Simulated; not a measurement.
# ZnS: vibrational heat capacity

ZnS in the cubic space group F4̄3m, with a = 5.389 Å. The phonons behind the curve were computed with r²SCAN from displaced atoms in supercells that cover a 6 × 6 × 6 mesh of wavevectors, at the computed lattice constants.

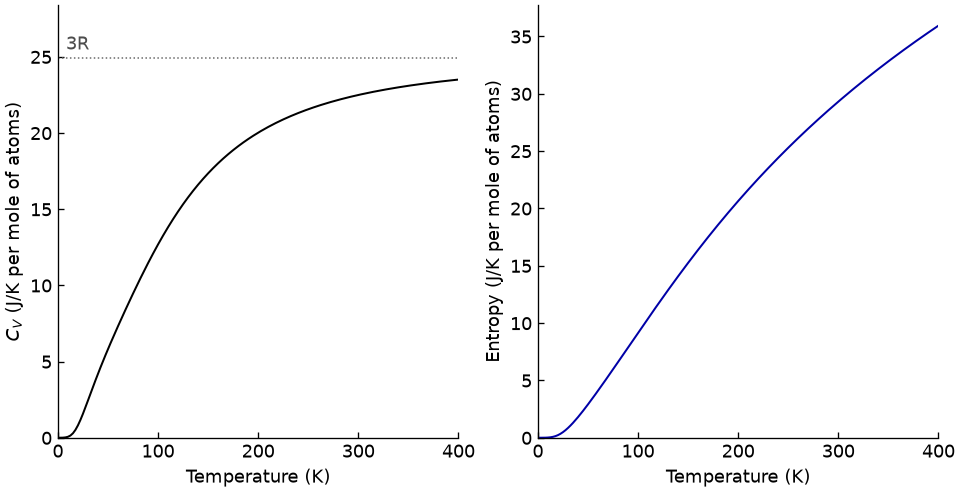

At 300 K the heat capacity is 22.5 J/K per mole of atoms, 90 % of the classical 3R = 24.9. Half of 3R is reached at 98 K and 90 % at 297 K. The highest phonon frequency is 342 cm⁻¹, which corresponds to 492 K: far below that temperature the stiffest modes are hardly excited. The vibrational entropy at 300 K is 29.3 J/K per mole of atoms. All of this is harmonic, at constant volume.

Measured cost: 3.4 min on 1 × NVIDIA GB200 with 18 threads of Arm Neoverse V2, shared host (finite-displacement phonons and thermal conductivity, r2SCAN, ZnS, 2 atoms in the unit cell, k-mesh 6×6×6, cutoff 500 eV, q-mesh 6×6×6, third-order supercell 3×3×3, dense mesh 19×19×19).
